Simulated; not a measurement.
# Spectral function of bilayer C₃N₄

Two sheets of C₃N₄, cut from the crystal (space group P6̄m2), with relaxed atoms (a = 7.047 Å in the plane). On the left, the states along lines of the zone; on the right, cuts at fixed wave vector, each scaled to its own maximum. Taken from an LDA calculation by the program (a plane-wave cutoff of 420 eV and 3 × 3 × 1 k-points). Zero is the highest filled state on the path.

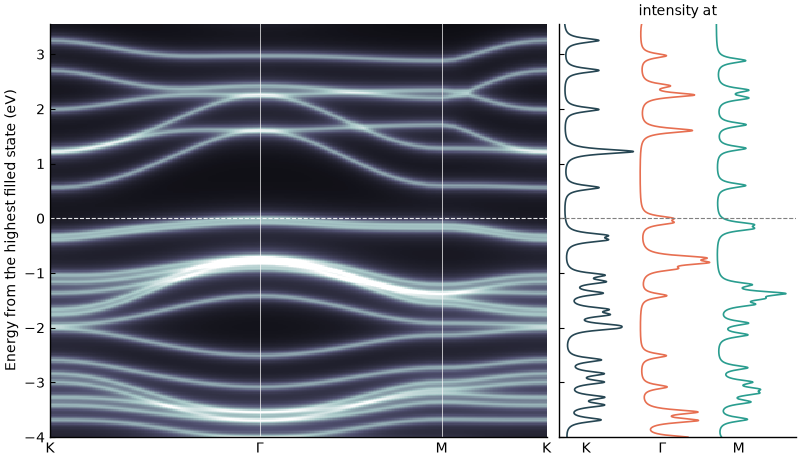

The highest filled state on the path lies at Γ, the lowest empty one at K: an indirect gap of 0.56 eV, with 0.71 eV for the smallest vertical step, at M. Read downwards, the filled peaks at M begin at −0.12, −0.18 and −1.21 eV.

For this picture levels are drawn 100 meV wide (full width at half height), and joined by number between the computed points, so a crossing can look like a narrow gap; bright means much weight. Kohn–Sham levels stand in for the energies that photoemission would measure, and matrix elements, which fade or hide some bands in a real spectrum, are left out. Photoemission itself sees only the part below zero. Gaps from this functional are too small as a rule. Spin–orbit coupling is left out.

The run (SCF, states at listed k-points and DOS, LDA, C3N4, 28 atoms, k-mesh 3×3×1, cutoff 420 eV) took 2.2 min on 4 threads of Arm Neoverse V1, shared host.
